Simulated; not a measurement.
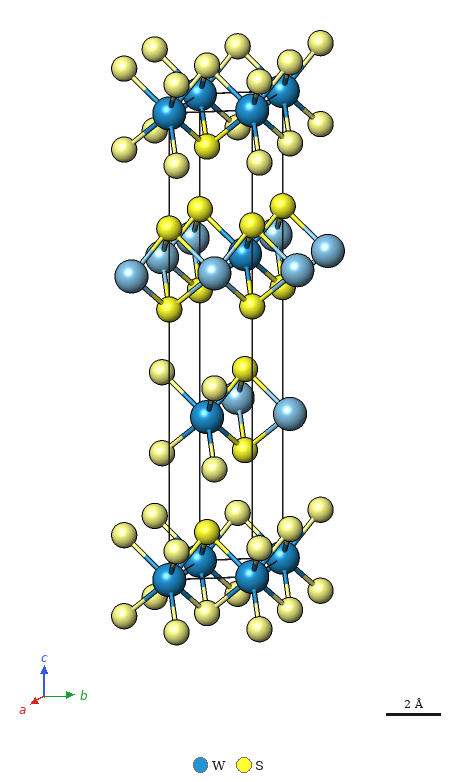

**Figure 1.** The structure as given in the input (ball-and-stick view of the cell 3 times as large as that of the calculation, set on its symmetry axes, seen slightly off an axis; neighbours outside the cell are drawn fainter). Near neighbours in the crystal (not all of them lie inside the picture): W has 6 S at 2.41 Å; S has 3 W at 2.41 Å.

## Run report: WS2, field-gradient calculation

The run: field-gradient calculation of WS2 (R3m, 3 atoms in the cell). Method and program: DFT PBE+D3(BJ), scalar-relativistic, plane waves, PAW, no spin polarisation.

The structure derives from an entry of the Crystallography Open Database.

## The input
```yaml
crystal:
  lattice:
    - [1.5787134753, 0.91147065, 6.0412129294]
    - [-1.5787134753, 0.91147065, 6.0412129294]
    - [0.0, -1.8229412999, 6.0412129294]
  atoms:
    - { symbol: W, position: [0.0006546095, 0.0006546095, 0.0006546095] }
    - { symbol: S, position: [0.2472514111, 0.2472514111, 0.2472514111] }
    - { symbol: S, position: [0.4207939795, 0.4207939795, 0.4207939795] }
basis:
  ecutwfc: 420
kpoints:
  mp_grid: { grid: [12, 12, 12] }
hamiltonian:
  xc: pbe
  dispersion: d3bj
scf:
  occupations: { method: fixed }
output:
  forces: true
  stress: true
  eigenvalues: true
  efg: {}
  polarization: {}
checkpoint:
  read: start.run
  write: ck
  compress: false
  write_wavefunctions: false
  write_every: 100000
```

Hardware: 2 threads of Intel Xeon @ 2.70GHz, 189 GiB of memory available, shared host.

Launch command:
```bash
dft run input.yaml --threads 2 --pin off --max-ram 5120MiB --backend cpu --events-out ev --progress --plain --runs-dir out
```

## Output
```
basis.fft_grid_basis auto: the FFT boxes are laid along the combinations [[1, 0, -1], [0, 1, -1], [0, 0, 1]] of the cell's own vectors, 3.157, 3.157 and 6.310 Å long. The dense box has 24×24×45 points. Along the cell's own vectors, as sized, it would have 45×45×45, 3.52 times as many. Of the 6 symmetry operations that the crystal satisfies within crystal.symmetry.tolerance (time reversal apart; of a slab, those that keep its plane) the dense box along the cell's own vectors carries 6, and the one as laid loses 4 of those. basis.fft_grid_basis: typed keeps the cell's own vectors: state it where this run's energies or levels are differenced outside the engine with another run's, or held beside a run that keeps those vectors.
W: output.efg is read without spin–orbit coupling, which moves field gradients at and beside such atoms by some per cent and up to a factor of two; PAW files take it under magnetization.noncollinear and magnetization.spin_orbit
Engine: dft, x86_64-unknown-linux-gnu
Pseudopotentials: kind: paw
Pseudopotential: W, paw, valence charge 14, recommended cutoff 420 eV (normal), W.paw
Pseudopotential: S, paw, valence charge 6, recommended cutoff 420 eV (normal), S.paw
Functional definition: PBE
  parameter kappa = 0.804
  parameter beta = 0.06672455060314922
  exchange = pbe_x(kappa = kappa, mu = beta*pi^2/3)
  correlation = pbe_c(beta = beta)
Crystal: 3 atoms, lattice volume = 52.158 Å³
Basis set: ecut = 420 eV, 999 PW (Γ), FFT grids on a1−a3, a2−a3, a3, exchange–correlation on 48×48×90 points (8 copies of the dense FFT grid, shifted against one another)
Bands: 17, of which v1, the nominal top of the filled ones, is band 13 counted from 1 (12 counted from 0)
Symmetry: 6 space group operations
Space group: R3m (ITA 160), of the structure as read, at distance tolerance 3.7e-5 Å
k-points: 189 of 1728 (time reversal used)
Non-local potential: W, projectors of the file, l = 0: 3, l = 1: 2, l = 2: 2, l = 3: 1
Non-local potential: S, projectors of the file, l = 0: 2, l = 1: 2, l = 2: 2
PAW form: soft (Blöchl's): semilocal exchange-correlation on the pseudo side does not see the compensation charge
PAW one-centre angular grid: W, 590 points (default); XC on 64 Gauss nodes
PAW one-centre angular grid: S, 110 points (default); XC on 64 Gauss nodes
Initial density: read from a saved state, or passed on in memory by an earlier SCF of this step, an earlier step, the calling program or the single point that the run made first
Stability of the state it starts from, as read at its close in the unpolarized treatment: not read negative (Ritz values of 1 − χ₀K, real part plus size of imaginary part, from 1.0 to 1.2, by its mixing steps under the symmetry group of the SCF that read it)
Initial wavefunctions: pseudopotential atomic-orbital guess
Functional: x = pbe(κ = 0.804, μ = 0.2195149727645171), c = pbe(β = 0.06672455060314922)
iter 1 solved again at ethr=2.35e-7 eV; its pass at ethr=3.10e-3 eV (dr2=6.12e-5 eV) is discarded
SCF iter   1: F=—  HF=-12192.658683 eV  |F-HF|=—  |Δ(HF+E_count)|=         —  Δρ=6.52e-7  dr2=2.35e-10  ethr=2.35e-7  ⟨swp⟩=3.0  Hψ=24546  notcnv=0  defer=377
eigensolver tolerance schedule: the retry pair's looser diagonalisation over-reported the residual by 259745.53 of it (diagonalisation noise at an unbounded share of the residual, at the tolerance the schedule requests for it); recorded, not acted on — ethr = c·dr2/N_el stays at c = 1.0e-1
preconditioner: auto → none  [insulator: Δε(μ)=0.916 eV  Ē_g=8.851 eV  n_scr=16 (ndim 8)  ℏωp=21.8 eV  f_vac=0.009  ε∞_Penn≈7.1]
SCF iter   2: F=-12192.658683 eV  HF=-12192.658683 eV  |F-HF|=1.98e-10  |Δ(HF+E_count)|=   4.40e-9  Δρ=4.45e-7  dr2=2.59e-10  ethr=1.00e-12  ⟨swp⟩=9.8  Hψ=18084  notcnv=0
SCF 1 converged in 2 iterations: F = -12192.658683 eV  dr2 = 2.59e-10
  greatest PAW one-centre occupation: 1.000 electrons in one spin orbital (limit 2), on the W atom at site 0 (counted from 0), in its partial waves of l = 0
NSCF: frozen V_eff on 191 k-points
SCF converged after 2 iterations
Free energy (F): -12192.658683 eV
Harris-Foulkes:  -12192.658683 eV  (|F-HF|=1.98e-10)
Internal energy: -12192.658683 eV  (E = F + TS)
E sigma→0 (E₀):  -12192.658683 eV
Fermi energy:    12.173680 eV
--- Per-component energies (eV) ---
  E_band       = -177.408618
  E_kinetic    = 667.323429
  E_local      = -1663.399914  (includes V_loc(G=0)·N_el)
  E_nonlocal   = 57.432890
  E_hartree    = 656.027762
  E_xc         = -462.625132
  E_vxc        = -415.683616  (∫ρ·V_xc dr)
  E_paw        = -9763.170254  (= ΣΔE_a)
  E_vpaw       = -135.136521  (= ΣTr[D̂ρ^β])
  E_aug_tail   = -0.000062  (compensation charges beyond the density's cutoff)
  E_ewald      = -1682.937366
  E_disp       = -1.310038  (pairwise vdW)
  E_smearing   = -0.000000  (= −TS)
  E_closure    = 0.000000  (closes the sum)
  Σ components = -12192.658683   (vs F -12192.658683, Δ=0.00e0)
--- Forces (eV/Å), atoms counted from 1 ---
  atom   1  W      0.00000000    -0.00000000    -0.00004903
  atom   2  S      0.00000000    -0.00000000    -0.00027242
  atom   3  S      0.00000000     0.00000000     0.00031907
  max |Σ_I F_I| component: 2.38e-6 eV/Å
--- Stress (GPa, compression-positive) ---
        0.000175       0.000000       0.000000
        0.000000       0.000175       0.000000
        0.000000       0.000000       0.003857
  P = ⅓ Tr σ = 0.0014 GPa (0.014 kbar)
--- PAW observables at the nuclei: V_zz in 10²¹ V/m², potentials from the cell's mean, atoms counted from 1 ---
  atom   1  W  V_zz =   -16.858562   η = 0.0000   by run symmetry: allowed
            electrostatic potential = -14806.447958 V   contact ρ = none
  atom   2  S  V_zz =    -4.395874   η = 0.0000   by run symmetry: allowed
            electrostatic potential = -1639.070527 V   contact ρ = none
  atom   3  S  V_zz =    -4.148673   η = 0.0000   by run symmetry: allowed
            electrostatic potential = -1639.064823 V   contact ρ = none
--- Band table (eV; the first three rows and the last of 189) ---
  k-point 0: bands = ["-62.4710", "-26.7724", "-26.5907", "-26.5907", "-3.5933", "-1.5337", "4.3442", "8.6120", "8.6120", "9.8242", "9.8242", "10.7458", "10.8255", "14.2918", "14.2918", "14.6031", "14.6031"]
  k-point 1: bands = ["-62.4698", "-26.7679", "-26.6157", "-26.5965", "-3.4736", "-1.5011", "4.4932", "8.3085", "8.7298", "9.3987", "9.6348", "10.7256", "10.9702", "14.1969", "14.3124", "14.4534", "14.5567"]
  k-point 2: bands = ["-62.4663", "-26.7556", "-26.6832", "-26.6123", "-3.1314", "-1.4076", "4.8994", "7.6011", "8.6132", "9.0542", "9.1968", "10.5974", "10.8662", "13.6198", "14.2895", "14.5132", "14.9810"]
  k-point 188: bands = ["-62.4710", "-26.7725", "-26.5908", "-26.5908", "-3.2962", "-2.0872", "5.5833", "8.1219", "8.5883", "8.5883", "9.8731", "9.8731", "12.1737", "14.3751", "14.3751", "14.4590", "14.4590"]
--- Formal polarisation (Berry phase): one branch of a lattice of values; only differences between neighbouring runs are physical ---
  axis  mesh            electronic          ionic      p = total  spread (rad)  least overlap  resolved gap  δp at fixed H ≤   (phases in cycles; p mod 2; gap in eV; gap and δp judge the states as solved, not the mesh's step, its correction or the SCF's stop)
  b1    12×12×12       -0.68554363     4.01743688     3.33189324      1.144732         0.9072        1.9144           8.0e-6
  b2    12×12×12       -0.68554363     4.01743688     3.33189324      1.144732         0.9072        1.9144           8.0e-6
  b3    12×12×12       -0.68554363     4.01743688     3.33189324      1.144732         0.9072        1.9144           8.0e-6
  quantum along a1:   0.24196680 e/Å² =   387.673554 µC/cm²
  quantum along a2:   0.24196680 e/Å² =   387.673554 µC/cm²
  quantum along a3:   0.24196680 e/Å² =   387.673554 µC/cm²
  P = ( -0.00000000,   0.00000000,   1.15775077) e/Å² = (   -0.000000,     0.000000,  1854.921228) µC/cm²  (mod the quanta)
```

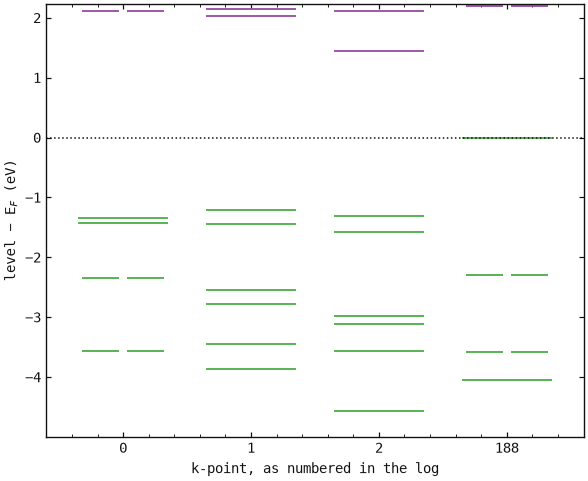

**Figure 2.** Kohn–Sham levels near the Fermi level (dotted) at the few k-points that the log prints; levels within 0.02 eV of each other stand side by side. Among these points the highest filled and lowest empty levels are 1.45 eV apart; the gap on the full mesh, 0.92 eV, has an edge at a point that isn't printed.

## Summary

```csv
quantity,value
outcome,converged
space group (tolerance 0.01 Å),R3m (160)
electrons treated,26
free energy,−12192.6587 eV
Fermi energy,12.174 eV
gap on the k-point mesh,0.92 eV
pressure,0.00 GPa
field gradient V_zz (10²¹ V/m²),"W −16.86, S −4.40, S −4.15"
largest force (length of the vector),under 0.001 eV/Å
wall time,23 s (CPU time 44 s)
peak memory,0.83 GiB
```

Warnings of the run: the field gradients leave out spin–orbit coupling. Spin–orbit coupling is left out, which matters for W.
